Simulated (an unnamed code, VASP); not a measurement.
# Cross-check of MgTe between VASP and the unnamed code, part 2 of 2

Aim: how closely do two programs agree when they are given the same cell, functional and k mesh?  The cell comes out of the VASP series on this material, whose earlier steps may have relaxed, scaled or displaced it; both programs get it as it stands.

VASP 6.6.1 and the unnamed code.

So far. Step 2 (VASP: band structure, LDA, spin-orbit coupling): The run ends at a pressure of -2.46 GPa.

### 4. Differences

Known differences besides the PAW data sets themselves: spin-orbit coupling enters by fully relativistic files in the unnamed code and inside the spheres in VASP; the two LDA forms differ slightly; the data sets hold 26 valence electrons in the unnamed code (fully relativistic PAW (standard-fr) files) and 8 in VASP; the cutoff is 420 eV in the unnamed code and 400 eV in VASP; the unnamed code makes its cores anew for this functional, VASP keeps those of its LDA data sets. Total energies have different zeros and are not compared.

Compared:

```csv
quantity,unnamed code,VASP,difference
pressure (GPa),-2.33,-2.46,+0.13
gap over the path points (eV),0.066,0.053,+0.013
```

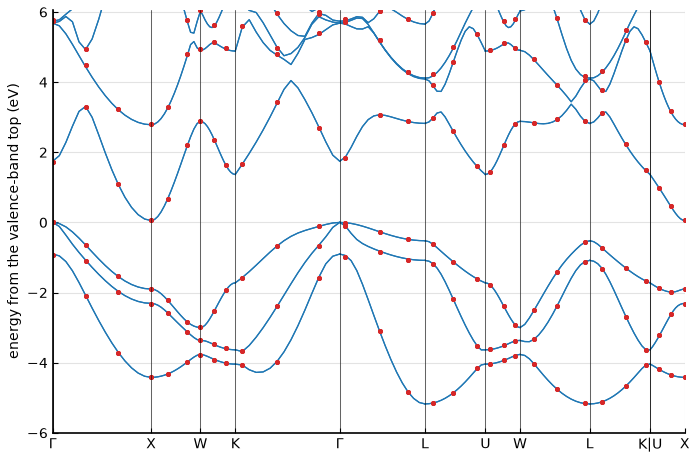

Bands from VASP (lines) and levels from the unnamed code (dots). Dots without a line are higher empty bands that the VASP plot leaves out.

Levels at points of the path, from each program's valence-band top (eV; 6 filled, then empty):

```csv
k (reciprocal lattice),unnamed code,VASP
0.000 0.000 0.000,-0.94 -0.94 0.00 0.00 0.00 0.00 1.72 1.72 5.75 5.75 5.75 5.75,-0.90 -0.90 0.00 0.00 0.00 0.00 1.75 1.75 5.68 5.68 5.68 5.68
0.167 0.000 0.167,-2.10 -2.10 -1.09 -1.09 -0.64 -0.64 3.30 3.30 4.47 4.47 4.95 4.95,-2.08 -2.08 -1.08 -1.08 -0.64 -0.64 3.31 3.31 4.44 4.44 4.93 4.93
0.333 0.000 0.333,-3.72 -3.72 -1.98 -1.98 -1.54 -1.54 1.09 1.09 3.24 3.24 7.75 7.75,-3.71 -3.71 -1.97 -1.97 -1.55 -1.55 1.08 1.08 3.21 3.21 7.76 7.76
0.500 0.000 0.500,-4.41 -4.41 -2.32 -2.32 -1.89 -1.89 0.07 0.07 2.81 2.81 9.31 9.31,-4.42 -4.42 -2.31 -2.31 -1.90 -1.90 0.05 0.05 2.78 2.78 9.35 9.35
0.500 0.083 0.583,-4.32 -4.32 -2.58 -2.58 -2.21 -2.21 0.68 0.68 3.29 3.29 7.99 7.99,-4.32 -4.32 -2.58 -2.58 -2.22 -2.22 0.67 0.67 3.26 3.26 7.95 7.95
0.500 0.183 0.683,-3.98 -3.98 -3.12 -3.12 -2.83 -2.83 2.20 2.20 4.79 4.79 5.76 5.76,-3.98 -3.98 -3.12 -3.12 -2.84 -2.84 2.19 2.19 4.76 4.76 5.73 5.73
0.500 0.250 0.750,-3.77 -3.77 -3.35 -3.35 -2.99 -2.99 2.88 2.88 4.93 4.93 6.06 6.06,-3.77 -3.77 -3.37 -3.37 -3.00 -3.00 2.88 2.88 4.91 4.91 6.03 6.03
0.450 0.300 0.750,-3.91 -3.91 -3.48 -3.48 -2.51 -2.51 2.36 2.36 5.14 5.14 5.64 5.64,-3.91 -3.91 -3.49 -3.49 -2.52 -2.52 2.35 2.35 5.12 5.12 5.60 5.60
0.408 0.342 0.750,-4.01 -4.01 -3.59 -3.59 -1.93 -1.93 1.64 1.64 4.97 4.97 6.36 6.36,-4.01 -4.01 -3.60 -3.60 -1.93 -1.93 1.62 1.62 4.94 4.94 6.32 6.32
0.350 0.350 0.700,-4.07 -4.07 -3.67 -3.67 -1.57 -1.57 1.68 1.68 5.59 5.59 6.30 6.30,-4.07 -4.07 -3.68 -3.68 -1.57 -1.57 1.66 1.66 5.57 5.57 6.25 6.25
```

Among the levels compared (up to four filled and three empty ones at each point), filled levels agree within 37 meV and empty ones within 64 meV.

### 5. What moves the difference

An all-electron run, which needs no data sets, serves as referee.

```csv
run,difference in gap over the path points (eV)
as above,0.013
The unnamed code's all-electron LAPW method,0.012
```

The further unnamed-code run took 37 s on 2 threads of Arm Neoverse V1, shared host.

### 6. The unnamed code: single point, LDA, spin-orbit coupling

A single point gives forces, pressure and levels at one fixed geometry, so differences don't come from the geometry; what else differs is listed under the comparison.

The cell comes out of the VASP series on this material, whose earlier steps may have relaxed, scaled or displaced it; both programs get it as it stands.

input.yaml

```yaml
crystal:
  lattice:
    - [0.0, 2.972395, 2.972395]
    - [2.972395, 0.0, 2.972395]
    - [2.972395, 2.972395, 0.0]
  atoms:
    - { symbol: Mg, position: [0.0, 0.0, 0.0] }
    - { symbol: Te, position: [0.5, 0.5, 0.5] }
hamiltonian:
  xc: lda
  pseudopotentials: { kind: paw_fr }
magnetization:
  noncollinear: true
  spin_orbit: true
kpoints:
  mp_grid: { grid: [8, 8, 8] }
scf:
  occupations: { method: gaussian, width: 0.02 }
  n_extra_bands: 8
output:
  forces: true
  stress: true
  eigenvalues: true
```

On the command line:

```console
$ dft run input.yaml --threads 2 --pin off --max-ram 4608MiB --backend cpu --events-out ev --progress --plain --runs-dir out
```

Numbers of over 12 decimals in the logs are rounded to 6 here.

What it wrote:

```text
[...]
Crystal: 2 atoms, lattice volume = 52.523 Å³
Basis set: ecut = 420 eV, 965 PW (Γ)
Bands: 34, of which v1, the nominal top of the filled ones, is band 26 counted from 1 (25 counted from 0)
Symmetry: 48 space group operations + 48 with time reversal
[...]
k-points: 29 of 512
[...]
k-point 1: bands = [... 22 lower, 7.1278, 7.1278, 7.6254, 7.6254, 10.3661, 10.3661, 13.2650, 13.2650, ... 4 higher]
  k-point 2: bands = [... 22 lower, 6.8507, 6.8507, 7.4271, 7.4271, 10.7800, 10.7800, 12.7881, 12.7881, ... 4 higher]
  k-point 28: bands = [... 22 lower, 4.3654, 4.3654, 4.7324, 4.7324, 10.6032, 10.6032, 12.6546, 12.6546, ... 4 higher]
[key lines of the parts left out:]
SCF converged after 7 iterations
Magnetization: |M| = 0.0000 μB,  M = (+0.0000, +0.0000, +0.0000) μB
Free energy (F): -8733.111266 eV
Fermi energy:    7.751634 eV
P = ⅓ Tr σ = -2.3344 GPa (-23.344 kbar)
```

Elapsed: 4.1 s, on 2 threads of Arm Neoverse V1, shared host; peak memory 0.44 GiB.

The run ends at a pressure of -2.33 GPa.

### 7. VASP: single point, LDA, spin-orbit coupling

The same cell, functional (in two slightly different forms), mesh and smearing now go to VASP, with its own data sets and cutoff.

INCAR

```
SYSTEM = MgTe
PREC = Accurate
ENCUT = 400
EDIFF = 1E-08
NELM = 100
ISMEAR = 0
SIGMA = 0.02
LREAL = .FALSE.
ALGO = Normal
GGA = CA
LNONCOLLINEAR = .TRUE.
MAGMOM = 0 0 0 0 0 0
NBANDS = 20
GGA_COMPAT = .FALSE.
LASPH = .TRUE.
LSORBIT = .TRUE.
LORBIT = 11
LWAVE = .FALSE.
LCHARG = .FALSE.
KPAR = 4
```

POSCAR

```
MgTe
1.0
    0.0000000000      2.9723950000      2.9723950000
    2.9723950000      0.0000000000      2.9723950000
    2.9723950000      2.9723950000      0.0000000000
Mg Te
1 1
Direct
    0.0000000000      0.0000000000      0.0000000000
    0.5000000000      0.5000000000      0.5000000000
```

KPOINTS

```
Automatic mesh
0
Gamma
8 8 8
0 0 0
```

KPOINTS_OPT

```
points round the band edges
26
Reciprocal
  0.0000000000   0.0000000000   0.0000000000 1
  0.5000000000   0.5000000000   0.0000000000 1
 -0.0000000000  -0.0037845709  -0.0037845709 1
  0.0000000000   0.0037845709   0.0037845709 1
 -0.0037845709   0.0000000000  -0.0037845709 1
  0.0037845709   0.0000000000   0.0037845709 1
 -0.0037845709  -0.0037845709   0.0000000000 1
  0.0037845709   0.0037845709   0.0000000000 1
 -0.0000000000  -0.0141921407  -0.0141921407 1
  0.0000000000   0.0141921407   0.0141921407 1
 -0.0141921407   0.0000000000  -0.0141921407 1
  0.0141921407   0.0000000000   0.0141921407 1
 -0.0141921407  -0.0141921407   0.0000000000 1
  0.0141921407   0.0141921407   0.0000000000 1
  0.5000000000   0.4962154291  -0.0037845709 1
  0.5000000000   0.5037845709   0.0037845709 1
  0.4962154291   0.5000000000  -0.0037845709 1
  0.5037845709   0.5000000000   0.0037845709 1
  0.4962154291   0.4962154291   0.0000000000 1
  0.5037845709   0.5037845709   0.0000000000 1
  0.5000000000   0.4858078593  -0.0141921407 1
  0.5000000000   0.5141921407   0.0141921407 1
  0.4858078593   0.5000000000  -0.0141921407 1
  0.5141921407   0.5000000000   0.0141921407 1
  0.4858078593   0.4858078593   0.0000000000 1
  0.5141921407   0.5141921407   0.0000000000 1
```

The projector-augmented-wave data sets are Mg and Te (LDA family, release 64).

On the command line:

```console
$ mpirun -np 4 vasp_ncl
```

What it wrote:

```text
[... set-up lines as in an earlier step ...]
 entering main loop
       N       E                     dE             d eps       ncg     rms          rms(c)
[... 10 cycles as in an earlier step ...]
DAV:  11    -0.740402839189E+01    0.22476E-05   -0.16469E-06  1460   0.931E-03    0.308E-02
DAV:  12    -0.740402593475E+01    0.24571E-05   -0.15591E-06  1320   0.746E-03    0.576E-03
DAV:  13    -0.740402606874E+01   -0.13398E-06   -0.36784E-08  1464   0.120E-03    0.629E-04
DAV:  14    -0.740402608946E+01   -0.20721E-07   -0.16797E-09   812   0.319E-04    0.413E-04
DAV:  15    -0.740402607828E+01    0.11179E-07   -0.56346E-10   736   0.148E-04    0.868E-05
DAV:  16    -0.740402607830E+01   -0.18758E-10   -0.11840E-10   744   0.688E-05
   1 F= -.74040261E+01 E0= -.74040170E+01  d E =-.182168E-04  mag=     0.0000     0.0000     0.0000
 Start KPOINTS_OPT (optional k-point list driver)
k-point batch [1-26\26]
       N       E                     dE             ncg
DAV:   1     0.897498852913E+03   -0.21396E+04     1040
DAV:   2     0.206058958256E+03   -0.69144E+03     1340
DAV:   3     0.165921049653E+03   -0.40138E+02     1416
DAV:   4     0.165359873733E+03   -0.56118E+00     1400
DAV:   5     0.165352049682E+03   -0.78241E-02     1356
DAV:   6     0.165351733753E+03   -0.31593E-03     1380
DAV:   7     0.165351728669E+03   -0.50838E-05     1348
DAV:   8     0.165351728434E+03   -0.23470E-06     1188
DAV:   9     0.165351728427E+03   -0.66258E-08      924
```

Hardware: 4 MPI ranks of Intel Xeon Platinum 8259CL at 2.50GHz (Skylake/Cascade Lake), shared host.

OUTCAR, selected parts (step 7):

```text
  Total       -0.8070461     -0.8070461     -0.8070461     -0.0000000      0.0000000      0.0000000
  in kB      -24.6183746    -24.6183746    -24.6183746     -0.0000000      0.0000000      0.0000000
  external PRESSURE =     -24.6183746 kB  Pullay stress =       0.0000000 kB

 POSITION                                       TOTAL-FORCE (eV/Angst)
 -----------------------------------------------------------------------------------
      0.00000      0.00000      0.00000        -0.000000      0.000000     -0.000000
      2.97240      2.97240      2.97240         0.000000     -0.000000      0.000000
 -----------------------------------------------------------------------------------
    total drift:                                0.000000      0.000000      0.000000

  FREE ENERGIE OF THE ION-ELECTRON SYSTEM (eV)
  ---------------------------------------------------
  free  energy   TOTEN  =        -7.4040260783 eV

  energy  without entropy=       -7.4040078615  energy(sigma->0) =       -7.40401697

 magnetization (x)
# of ion       s       p       d       tot
------------------------------------------
    1        0.000   0.000   0.000   0.000
    2       -0.000   0.000   0.000  -0.000
--------------------------------------------------
tot         -0.000   0.000   0.000  -0.000

 magnetization (y)
# of ion       s       p       d       tot
------------------------------------------
    1       -0.000   0.000   0.000  -0.000
    2       -0.000  -0.000   0.000  -0.000
--------------------------------------------------
tot         -0.000  -0.000   0.000  -0.000

 magnetization (z)
# of ion       s       p       d       tot
------------------------------------------
    1        0.000   0.000   0.000   0.000
    2       -0.000   0.000   0.000  -0.000
--------------------------------------------------
tot          0.000   0.000   0.000   0.000

[... 2 parts as in an earlier step ...]

[... 1 further part left out ...]
[key lines of the parts left out:]
E-fermi :   4.7310
```

The run ends at a pressure of -2.46 GPa.

### 8. Side by side

Compared:

```csv
quantity,unnamed code,VASP,difference
pressure (GPa),-2.33,-2.46,+0.13
gap on the k mesh (eV),0.066,0.053,+0.013
```

### 9. Results

| Property | Result |
| --- | --- |
| difference in gap over the path points (band structure, LDA, spin-orbit coupling) | 0.013 eV |
| difference in gap on the k mesh (single point, LDA, spin-orbit coupling) | 0.013 eV |

**Reading.** The difference in gap on the k mesh is 0.013 eV (single point, LDA, spin-orbit coupling), within the 0.08 eV picked in this series as the mark of a large difference. For band structure, LDA, spin-orbit coupling: no further run halves the difference in gap over the path points; only the unnamed code's side was varied. The all-electron run, which needs no data set, lies 0.012 eV from VASP and 5.0e-4 eV from the unnamed code's PAW result, so it sides with the unnamed code. 3 further runs on this material are not shown. Differences of this kind measure data sets and numerical settings, not the functional's error against experiment.

[Lines on the potential files, build, host, timing and source positions are cut from VASP's logs without a mark.]

[Logs are printed without paths, hosts, clocks, repeated set-up lines and the standing remarks that a program may print on its own settings, such as how far it seeks lower states.]

[Hosts, paths, dates, database ids (printed as entryN), source tags and the programs' standing remarks are cut or masked in the printed files.]
